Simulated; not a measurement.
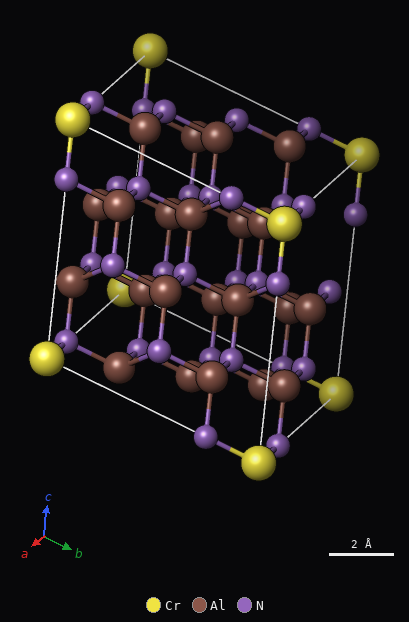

Fig. 1: The structure as given in the input (ball-and-stick view of the cell of the calculation, seen slightly off an axis). An atom can appear more than once, as a periodic image.

Geometry relaxation of Al₁₄CrN₁₆ (part 1 of 3)

- system: Al₁₄CrN₁₆ (defect cell, 31 atoms in the cell)
- method: DFT PBE, scalar-relativistic, plane waves, PAW, no spin polarisation

The structure derives from a Materials Project entry. It belongs to a series of runs on one base structure; here: Cr after trading places with the vacancy, charge +0, atoms relaxed.

Output:
```
Engine: dft, aarch64-unknown-linux-gnu
Pseudopotentials: kind: paw
Pseudopotential: Cr, paw, valence charge 14, recommended cutoff 420 eV (normal), Cr.paw
Pseudopotential: Al, paw, valence charge 3, recommended cutoff 420 eV (normal), Al.paw
Pseudopotential: N, paw, valence charge 5, recommended cutoff 420 eV (normal), N.paw
Functional definition: PBE
  parameter kappa = 0.804
  parameter beta = 0.06672455060314922
  exchange = pbe_x(kappa = kappa, mu = beta*pi^2/3)
  correlation = pbe_c(beta = beta)
Crystal: 31 atoms, lattice volume = 341.474 Å³
Basis set: ecut = 420 eV, 6699 PW (Γ), exchange–correlation on 108×108×108 points (8 copies of the dense FFT grid, shifted against one another)
Bands: 99, of which v1, the nominal top of the filled ones, is band 68 counted from 1 (67 counted from 0)
Symmetry: 2 space group operations
Space group: Cm (ITA 8), of the structure as read, at distance tolerance 7.0e-5 Å
k-points: 3 of 8 (time reversal used)
Non-local potential: Cr, projectors of the file, l = 0: 3, l = 1: 2, l = 2: 3, l = 3: 1
Non-local potential: Al, projectors of the file, l = 0: 2, l = 1: 2, l = 2: 1
Non-local potential: N, projectors of the file, l = 0: 2, l = 1: 2, l = 2: 1
PAW form: soft (Blöchl's): semilocal exchange-correlation on the pseudo side does not see the compensation charge
PAW one-centre angular grid: Cr, 590 points (default); XC on 64 Gauss nodes
PAW one-centre angular grid: Al, 110 points (default); XC on 64 Gauss nodes
PAW one-centre angular grid: N, 110 points (default); XC on 64 Gauss nodes
Initial density: superposition of atomic densities (neutral atoms: chi_scale 0, normalization atom), corrected by the library's trained network
Initial wavefunctions: pseudopotential atomic-orbital guess
Functional: x = pbe(κ = 0.804, μ = 0.2195149727645171), c = pbe(β = 0.06672455060314922)
SCF iter   1: F=—  HF=-17078.882765 eV  |F-HF|=—  |Δ(HF+E_count)|=         —  Δρ=3.95e-2  dr2=9.21e0  ethr=1.77e-3  ⟨swp⟩=6.3  Hψ=1285  notcnv=0  defer=37
preconditioner: auto → Resta (q_TF=auto, 2.340 Å⁻¹)  ε∞=4.7  [insulator: Δε(μ)=0.430 eV  Ē_g=11.856 eV  σ=0.020 eV  W_gap=1.00  n_scr=78 (ndim 8)  ℏωp=22.7 eV  f_vac=0.000  D(μ)=0.00/eV (n_scr^D=0)  ε∞_Penn≈4.7]
SCF iter   2: F=—  HF=-17078.858009 eV  |F-HF|=—  |Δ(HF+E_count)|=   2.48e-2  Δρ=6.11e-2  dr2=1.97e1  ethr=1.77e-3  ⟨swp⟩=2.0  Hψ=362  notcnv=0  defer=69
SCF iter   3: F=—  HF=-17078.478990 eV  |F-HF|=—  |Δ(HF+E_count)|=   3.79e-1  Δρ=1.03e-2  dr2=4.07e-1  ethr=1.77e-3  ⟨swp⟩=2.0  Hψ=234  notcnv=0  defer=69
SCF iter   4: F=—  HF=-17078.801485 eV  |F-HF|=—  |Δ(HF+E_count)|=   3.22e-1  Δρ=7.11e-2  dr2=2.93e1  ethr=2.99e-4  ⟨swp⟩=2.0  Hψ=283  notcnv=0  defer=78  recentre
SCF iter   5: F=—  HF=-17078.496255 eV  |F-HF|=—  |Δ(HF+E_count)|=   3.05e-1  Δρ=2.02e-2  dr2=2.44e0  ethr=2.99e-4  ⟨swp⟩=2.0  Hψ=326  notcnv=0  defer=76
SCF iter   6: F=—  HF=-17078.559611 eV  |F-HF|=—  |Δ(HF+E_count)|=   6.34e-2  Δρ=4.15e-2  dr2=9.20e0  ethr=2.99e-4  ⟨swp⟩=2.0  Hψ=272  notcnv=0  defer=76  recentre
SCF iter   7: F=—  HF=-17078.464216 eV  |F-HF|=—  |Δ(HF+E_count)|=   9.54e-2  Δρ=8.47e-3  dr2=4.22e-1  ethr=2.99e-4  ⟨swp⟩=2.0  Hψ=231  notcnv=0  defer=76
SCF iter   8: F=—  HF=-17078.460131 eV  |F-HF|=—  |Δ(HF+E_count)|=   4.09e-3  Δρ=2.59e-3  dr2=3.27e-2  ethr=2.99e-4  ⟨swp⟩=1.0  Hψ=219  notcnv=0  defer=76
SCF iter   9: F=—  HF=-17078.460187 eV  |F-HF|=—  |Δ(HF+E_count)|=   5.68e-5  Δρ=4.05e-3  dr2=9.34e-2  ethr=2.41e-5  ⟨swp⟩=1.0  Hψ=219  notcnv=0  defer=78
SCF iter  10: F=—  HF=-17078.459652 eV  |F-HF|=—  |Δ(HF+E_count)|=   5.36e-4  Δρ=3.06e-3  dr2=5.27e-2  ethr=2.41e-5  ⟨swp⟩=1.0  Hψ=219  notcnv=0  defer=78
SCF iter  11: F=—  HF=-17078.459320 eV  |F-HF|=—  |Δ(HF+E_count)|=   3.32e-4  Δρ=1.26e-3  dr2=9.04e-3  ethr=2.41e-5  ⟨swp⟩=1.0  Hψ=219  notcnv=0  defer=78
SCF iter  12: F=—  HF=-17078.459182 eV  |F-HF|=—  |Δ(HF+E_count)|=   1.38e-4  Δρ=2.02e-4  dr2=2.36e-4  ethr=6.65e-6  ⟨swp⟩=1.0  Hψ=271  notcnv=0  defer=78
SCF iter  13: F=-17078.459179 eV  HF=-17078.459180 eV  |F-HF|=8.74e-7  |Δ(HF+E_count)|=   1.74e-6  Δρ=1.41e-5  dr2=9.56e-7  ethr=7.35e-9  ⟨swp⟩=20.0  Hψ=2501  notcnv=0
SCF 1 converged in 13 iterations: F = -17078.459179 eV  dr2 = 9.56e-7
  greatest PAW one-centre occupation: 1.000 electrons in one spin orbital (limit 2), on the Cr atom at site 0 (counted from 0), in its partial waves of l = 0
relax step   1: F+E_penalty+E_count = -17078.45917931 eV  Δ(F+E_penalty+E_count) = +0.000e0 eV  max|allowed force component| = 2.800e0 eV/Å  Δτ_max = 0.0000 Å  (13 SCF iters, dr2 threshold 1.00e-5 eV, accepted)
Initial density: handed on by an earlier stage of this run
Initial wavefunctions: those handed on with the density
iter 1 solved again at ethr=3.10e-3 eV; its pass at ethr=3.10e-3 eV (dr2=4.21e0 eV) is discarded
SCF iter   1: F=—  HF=-17080.098252 eV  |F-HF|=—  |Δ(HF+E_count)|=         —  Δρ=2.85e-2  dr2=4.32e0  ethr=3.10e-3  ⟨swp⟩=1.0  Hψ=1029  notcnv=0  defer=69
preconditioner: auto → Resta (q_TF=auto, 2.340 Å⁻¹)  ε∞=4.6  [insulator: Δε(μ)=0.386 eV  Ē_g=11.943 eV  σ=0.020 eV  W_gap=1.00  n_scr=78 (ndim 8)  ℏωp=22.7 eV  f_vac=0.000  D(μ)=0.00/eV (n_scr^D=0)  ε∞_Penn≈4.6]
SCF iter   2: F=—  HF=-17079.990710 eV  |F-HF|=—  |Δ(HF+E_count)|=   1.08e-1  Δρ=5.30e-2  dr2=1.45e1  ethr=3.10e-3  ⟨swp⟩=2.0  Hψ=234  notcnv=0  defer=69  recentre
SCF iter   3: F=—  HF=-17079.935436 eV  |F-HF|=—  |Δ(HF+E_count)|=   5.53e-2  Δρ=2.33e-2  dr2=3.01e0  ethr=3.10e-3  ⟨swp⟩=2.0  Hψ=356  notcnv=0  defer=71
SCF iter   4: F=—  HF=-17079.790184 eV  |F-HF|=—  |Δ(HF+E_count)|=   1.45e-1  Δρ=5.55e-3  dr2=1.89e-1  ethr=2.21e-3  ⟨swp⟩=1.0  Hψ=219  notcnv=0  defer=78
SCF iter   5: F=—  HF=-17079.894080 eV  |F-HF|=—  |Δ(HF+E_count)|=   1.04e-1  Δρ=4.40e-2  dr2=1.04e1  ethr=1.39e-4  ⟨swp⟩=2.0  Hψ=250  notcnv=0  defer=78
SCF iter   6: F=—  HF=-17079.778828 eV  |F-HF|=—  |Δ(HF+E_count)|=   1.15e-1  Δρ=1.49e-3  dr2=1.33e-2  ethr=1.39e-4  ⟨swp⟩=2.0  Hψ=356  notcnv=0  defer=78
SCF iter   7: F=—  HF=-17079.778420 eV  |F-HF|=—  |Δ(HF+E_count)|=   4.09e-4  Δρ=3.29e-4  dr2=7.76e-4  ethr=9.82e-6  ⟨swp⟩=1.0  Hψ=219  notcnv=0  defer=78
SCF iter   8: F=—  HF=-17079.778590 eV  |F-HF|=—  |Δ(HF+E_count)|=   1.70e-4  Δρ=2.15e-3  dr2=2.60e-2  ethr=5.70e-7  ⟨swp⟩=2.0  Hψ=239  notcnv=0  defer=78
SCF iter   9: F=—  HF=-17079.778349 eV  |F-HF|=—  |Δ(HF+E_count)|=   2.41e-4  Δρ=9.71e-5  dr2=4.59e-5  ethr=5.70e-7  ⟨swp⟩=1.0  Hψ=219  notcnv=0  defer=78
SCF iter  10: F=-17079.778297 eV  HF=-17079.778347 eV  |F-HF|=4.98e-5  |Δ(HF+E_count)|=   1.33e-6  Δρ=9.81e-5  dr2=5.27e-5  ethr=3.38e-8  ⟨swp⟩=21.0  Hψ=2714  notcnv=0
SCF 2 converged in 10 iterations: F = -17079.778297 eV  dr2 = 5.27e-5
relax step   2: F+E_penalty+E_count = -17079.77829740 eV  Δ(F+E_penalty+E_count) = -1.319e0 eV  max|allowed force component| = 1.656e0 eV/Å  Δτ_max = 0.1766 Å  (10 SCF iters, dr2 threshold 1.00e-4 eV, accepted)
iter 1 solved again at ethr=1.79e-3 eV; its pass at ethr=3.10e-3 eV (dr2=2.43e0 eV) is discarded
SCF iter   1: F=—  HF=-17081.063827 eV  |F-HF|=—  |Δ(HF+E_count)|=         —  Δρ=2.36e-2  dr2=2.45e0  ethr=1.79e-3  ⟨swp⟩=1.0  Hψ=1076  notcnv=0  defer=64
preconditioner: auto → Resta (q_TF=auto, 2.340 Å⁻¹)  ε∞=4.5  [insulator: Δε(μ)=1.030 eV  Ē_g=12.081 eV  σ=0.020 eV  W_gap=1.00  n_scr=78 (ndim 8)  ℏωp=22.7 eV  f_vac=0.001  D(μ)=0.00/eV (n_scr^D=0)  ε∞_Penn≈4.5]
SCF iter   2: F=—  HF=-17080.570190 eV  |F-HF|=—  |Δ(HF+E_count)|=   4.94e-1  Δρ=8.51e-3  dr2=4.07e-1  ethr=1.79e-3  ⟨swp⟩=2.0  Hψ=350  notcnv=0  defer=64
SCF iter   3: F=—  HF=-17080.478257 eV  |F-HF|=—  |Δ(HF+E_count)|=   9.19e-2  Δρ=4.84e-3  dr2=9.64e-2  ethr=3.00e-4  ⟨swp⟩=2.3  Hψ=424  notcnv=0  defer=78
SCF iter   4: F=—  HF=-17080.474075 eV  |F-HF|=—  |Δ(HF+E_count)|=   4.18e-3  Δρ=2.31e-3  dr2=2.25e-2  ethr=7.09e-5  ⟨swp⟩=2.0  Hψ=236  notcnv=0  defer=78
SCF iter   5: F=—  HF=-17080.472070 eV  |F-HF|=—  |Δ(HF+E_count)|=   2.01e-3  Δρ=1.10e-3  dr2=6.81e-3  ethr=1.65e-5  ⟨swp⟩=2.0  Hψ=234  notcnv=0  defer=78
SCF iter   6: F=—  HF=-17080.471511 eV  |F-HF|=—  |Δ(HF+E_count)|=   5.59e-4  Δρ=5.55e-4  dr2=1.71e-3  ethr=5.00e-6  ⟨swp⟩=1.0  Hψ=219  notcnv=0  defer=78
SCF iter   7: F=—  HF=-17080.471396 eV  |F-HF|=—  |Δ(HF+E_count)|=   1.15e-4  Δρ=1.47e-4  dr2=1.31e-4  ethr=1.26e-6  ⟨swp⟩=1.0  Hψ=219  notcnv=0  defer=78
SCF iter   8: F=-17080.471387 eV  HF=-17080.471387 eV  |F-HF|=1.21e-7  |Δ(HF+E_count)|=   8.99e-6  Δρ=1.19e-5  dr2=3.65e-7  ethr=7.35e-8  ⟨swp⟩=21.7  Hψ=2791  notcnv=0
SCF 3 converged in 8 iterations: F = -17080.471387 eV  dr2 = 3.65e-7
relax step   3: F+E_penalty+E_count = -17080.47138659 eV  Δ(F+E_penalty+E_count) = -6.931e-1 eV  max|allowed force component| = 2.146e0 eV/Å  Δτ_max = 0.1981 Å  (8 SCF iters, dr2 threshold 1.00e-4 eV, accepted)
iter 1 solved again at ethr=1.91e-4 eV; its pass at ethr=3.10e-3 eV (dr2=2.60e-1 eV) is discarded
SCF iter   1: F=—  HF=-17080.589826 eV  |F-HF|=—  |Δ(HF+E_count)|=         —  Δρ=7.98e-3  dr2=2.52e-1  ethr=1.91e-4  ⟨swp⟩=1.0  Hψ=1034  notcnv=0  defer=78
preconditioner: auto → Resta (q_TF=auto, 2.340 Å⁻¹)  ε∞=4.6  [insulator: Δε(μ)=0.365 eV  Ē_g=11.967 eV  σ=0.020 eV  W_gap=1.00  n_scr=78 (ndim 8)  ℏωp=22.7 eV  f_vac=0.001  D(μ)=0.00/eV (n_scr^D=0)  ε∞_Penn≈4.6]
SCF iter   2: F=—  HF=-17080.542791 eV  |F-HF|=—  |Δ(HF+E_count)|=   4.70e-2  Δρ=3.57e-3  dr2=5.20e-2  ethr=1.86e-4  ⟨swp⟩=2.0  Hψ=234  notcnv=0  defer=78
SCF iter   3: F=—  HF=-17080.531945 eV  |F-HF|=—  |Δ(HF+E_count)|=   1.08e-2  Δρ=5.89e-4  dr2=1.14e-3  ethr=3.83e-5  ⟨swp⟩=2.0  Hψ=387  notcnv=0  defer=78
SCF iter   4: F=—  HF=-17080.531924 eV  |F-HF|=—  |Δ(HF+E_count)|=   2.03e-5  Δρ=1.76e-4  dr2=1.50e-4  ethr=8.35e-7  ⟨swp⟩=2.7  Hψ=419  notcnv=0  defer=78
iter 5 did not close the SCF: its close was put off for the readings that it lacked (scf_convergence_deferred on its scf_iter line)
SCF iter   5: F=-17080.531932 eV  HF=-17080.531933 eV  |F-HF|=7.68e-7  |Δ(HF+E_count)|=   8.50e-6  Δρ=4.05e-5  dr2=6.31e-6  ethr=1.10e-7  ⟨swp⟩=2.3  Hψ=421  notcnv=0  defer=78
SCF iter   6: F=-17080.531934 eV  HF=-17080.531934 eV  |F-HF|=3.95e-7  |Δ(HF+E_count)|=   1.25e-6  Δρ=1.53e-5  dr2=9.51e-7  ethr=4.64e-9  ⟨swp⟩=19.3  Hψ=2611  notcnv=0
SCF 4 converged in 6 iterations: F = -17080.531934 eV  dr2 = 9.51e-7
relax step   4: F+E_penalty+E_count = -17080.53193356 eV  Δ(F+E_penalty+E_count) = -6.055e-2 eV  max|allowed force component| = 8.420e-1 eV/Å  Δτ_max = 0.0851 Å  (6 SCF iters, dr2 threshold 1.00e-4 eV, accepted)
SCF iter   1: F=—  HF=-17080.627993 eV  |F-HF|=—  |Δ(HF+E_count)|=         —  Δρ=6.06e-3  dr2=1.84e-1  ethr=1.71e-3  ⟨swp⟩=4.0  Hψ=678  notcnv=0  defer=78
preconditioner: auto → Resta (q_TF=auto, 2.340 Å⁻¹)  ε∞=4.6  [insulator: Δε(μ)=0.223 eV  Ē_g=11.980 eV  σ=0.020 eV  W_gap=1.00  n_scr=78 (ndim 8)  ℏωp=22.7 eV  f_vac=0.001  D(μ)=0.00/eV (n_scr^D=0)  ε∞_Penn≈4.6]
SCF iter   2: F=—  HF=-17080.590678 eV  |F-HF|=—  |Δ(HF+E_count)|=   3.73e-2  Δρ=2.84e-3  dr2=4.34e-2  ethr=1.35e-4  ⟨swp⟩=2.0  Hψ=357  notcnv=0  defer=78
SCF iter   3: F=—  HF=-17080.581428 eV  |F-HF|=—  |Δ(HF+E_count)|=   9.25e-3  Δρ=4.77e-4  dr2=7.09e-4  ethr=3.19e-5  ⟨swp⟩=2.0  Hψ=376  notcnv=0  defer=78
SCF iter   4: F=—  HF=-17080.581373 eV  |F-HF|=—  |Δ(HF+E_count)|=   5.47e-5  Δρ=2.12e-4  dr2=2.34e-4  ethr=5.22e-7  ⟨swp⟩=2.0  Hψ=419  notcnv=0  defer=78
iter 5 did not close the SCF: its close was put off for the readings that it lacked (scf_convergence_deferred on its scf_iter line)
SCF iter   5: F=-17080.581364 eV  HF=-17080.581367 eV  |F-HF|=3.63e-6  |Δ(HF+E_count)|=   5.81e-6  Δρ=5.13e-5  dr2=9.35e-6  ethr=1.72e-7  ⟨swp⟩=1.0  Hψ=219  notcnv=0  defer=78
SCF iter   6: F=-17080.581366 eV  HF=-17080.581367 eV  |F-HF|=1.34e-6  |Δ(HF+E_count)|=   1.94e-7  Δρ=2.17e-5  dr2=2.09e-6  ethr=6.87e-9  ⟨swp⟩=19.0  Hψ=2627  notcnv=0
SCF 5 converged in 6 iterations: F = -17080.581366 eV  dr2 = 2.09e-6
relax step   5: F+E_penalty+E_count = -17080.58136605 eV  Δ(F+E_penalty+E_count) = -4.943e-2 eV  max|allowed force component| = 4.361e-1 eV/Å  Δτ_max = 0.0909 Å  (6 SCF iters, dr2 threshold 1.00e-4 eV, accepted)
SCF iter   1: F=—  HF=-17080.638221 eV  |F-HF|=—  |Δ(HF+E_count)|=         —  Δρ=3.16e-3  dr2=5.11e-2  ethr=2.84e-4  ⟨swp⟩=3.0  Hψ=573  notcnv=0  defer=78
preconditioner: auto → Resta (q_TF=auto, 2.340 Å⁻¹)  ε∞=4.6  [insulator: Δε(μ)=0.224 eV  Ē_g=11.974 eV  σ=0.020 eV  W_gap=1.00  n_scr=78 (ndim 8)  ℏωp=22.7 eV  f_vac=0.001  D(μ)=0.00/eV (n_scr^D=0)  ε∞_Penn≈4.6]
SCF iter   2: F=—  HF=-17080.630256 eV  |F-HF|=—  |Δ(HF+E_count)|=   7.96e-3  Δρ=1.45e-3  dr2=1.16e-2  ethr=3.76e-5  ⟨swp⟩=1.0  Hψ=342  notcnv=0  defer=78
SCF iter   3: F=—  HF=-17080.628147 eV  |F-HF|=—  |Δ(HF+E_count)|=   2.11e-3  Δρ=3.21e-4  dr2=6.11e-4  ethr=8.52e-6  ⟨swp⟩=2.7  Hψ=401  notcnv=0  defer=78
iter 4 did not close the SCF: its close was put off for the readings that it lacked (scf_convergence_deferred on its scf_iter line)
SCF iter   4: F=-17080.628100 eV  HF=-17080.628109 eV  |F-HF|=8.93e-6  |Δ(HF+E_count)|=   3.84e-5  Δρ=7.99e-5  dr2=2.15e-5  ethr=4.49e-7  ⟨swp⟩=1.7  Hψ=221  notcnv=0  defer=78
iter 5 did not close the SCF: its close was put off for the readings that it lacked (scf_convergence_deferred on its scf_iter line)
SCF iter   5: F=-17080.628099 eV  HF=-17080.628105 eV  |F-HF|=6.69e-6  |Δ(HF+E_count)|=   3.73e-6  Δρ=3.99e-5  dr2=8.02e-6  ethr=1.58e-8  ⟨swp⟩=2.0  Hψ=423  notcnv=0  defer=78
SCF iter   6: F=-17080.628105 eV  HF=-17080.628105 eV  |F-HF|=1.33e-8  |Δ(HF+E_count)|=   3.51e-7  Δρ=7.41e-6  dr2=2.84e-7  ethr=5.90e-9  ⟨swp⟩=19.0  Hψ=2454  notcnv=0
SCF 6 converged in 6 iterations: F = -17080.628105 eV  dr2 = 2.84e-7
relax step   6: F+E_penalty+E_count = -17080.62810494 eV  Δ(F+E_penalty+E_count) = -4.674e-2 eV  max|allowed force component| = 7.913e-2 eV/Å  Δτ_max = 0.0326 Å  (6 SCF iters, dr2 threshold 2.93e-5 eV, accepted)
SCF iter   1: F=—  HF=-17080.630219 eV  |F-HF|=—  |Δ(HF+E_count)|=         —  Δρ=9.80e-4  dr2=5.13e-3  ethr=1.47e-5  ⟨swp⟩=2.0  Hψ=560  notcnv=0  defer=78
preconditioner: auto → Resta (q_TF=auto, 2.340 Å⁻¹)  ε∞=4.6  [insulator: Δε(μ)=0.264 eV  Ē_g=11.973 eV  σ=0.020 eV  W_gap=1.00  n_scr=78 (ndim 8)  ℏωp=22.7 eV  f_vac=0.001  D(μ)=0.00/eV (n_scr^D=0)  ε∞_Penn≈4.6]
SCF iter   2: F=—  HF=-17080.629798 eV  |F-HF|=—  |Δ(HF+E_count)|=   4.20e-4  Δρ=4.16e-4  dr2=1.02e-3  ethr=3.77e-6  ⟨swp⟩=1.0  Hψ=342  notcnv=0  defer=78
SCF iter   3: F=—  HF=-17080.629694 eV  |F-HF|=—  |Δ(HF+E_count)|=   1.04e-4  Δρ=9.65e-5  dr2=5.18e-5  ethr=7.48e-7  ⟨swp⟩=3.0  Hψ=374  notcnv=0  defer=78
SCF iter   4: F=—  HF=-17080.629655 eV  |F-HF|=—  |Δ(HF+E_count)|=   3.88e-5  Δρ=2.16e-5  dr2=1.25e-6  ethr=3.81e-8  ⟨swp⟩=1.0  Hψ=219  notcnv=0  defer=78
SCF iter   5: F=—  HF=-17080.629655 eV  |F-HF|=—  |Δ(HF+E_count)|=   2.35e-7  Δρ=6.20e-6  dr2=2.34e-7  ethr=9.16e-10  ⟨swp⟩=2.0  Hψ=420  notcnv=0  defer=78
SCF iter   6: F=-17080.629655 eV  HF=-17080.629655 eV  |F-HF|=1.83e-9  |Δ(HF+E_count)|=   1.65e-8  Δρ=1.46e-6  dr2=1.19e-8  ethr=7.35e-11  ⟨swp⟩=17.0  Hψ=2103  notcnv=0
SCF 7 converged in 6 iterations: F = -17080.629655 eV  dr2 = 1.19e-8
relax step   7: F+E_penalty+E_count = -17080.62965494 eV  Δ(F+E_penalty+E_count) = -1.550e-3 eV  max|allowed force component| = 1.713e-2 eV/Å  Δτ_max = 0.0068 Å  (6 SCF iters, accepted)
```

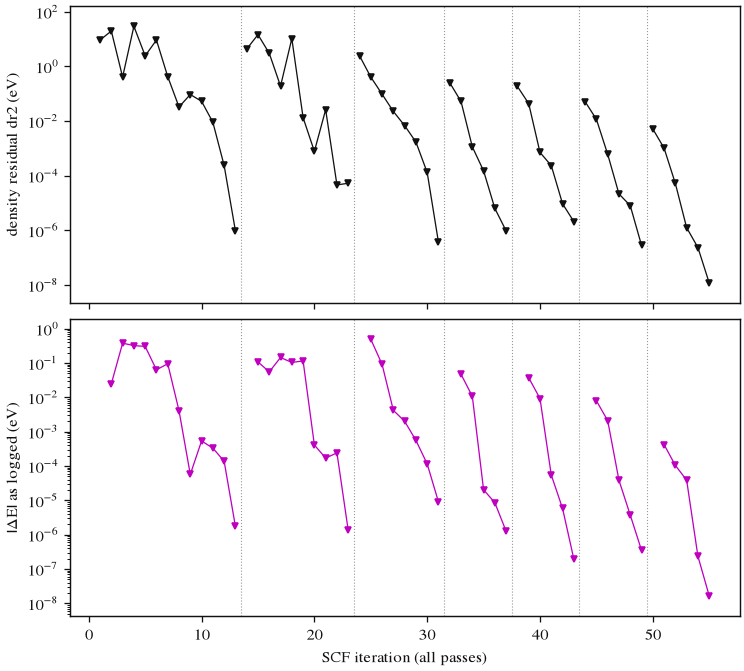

Fig. 2: Convergence of the self-consistent field: density residual dr2 and size of the energy change against the SCF iteration. The dotted lines part the SCF passes of the relaxation: geometry steps, rejected trials and re-solves on a re-selected basis. The 7 passes take 6 to 13 iterations each, 55 in all.

Cost: a run of the PBE relaxation behind this (31 atoms in its input) needed 10 s of wall time on 4 threads of AMD EPYC 9R45 (Zen 5), with a peak memory of 0.96 GiB. Launch command: `dft run input.yaml --threads 4 --pin off --max-ram 8192MiB --backend cpu --events-out ev --progress --plain --runs-dir out`. The host was shared with other jobs. The program was a development build.
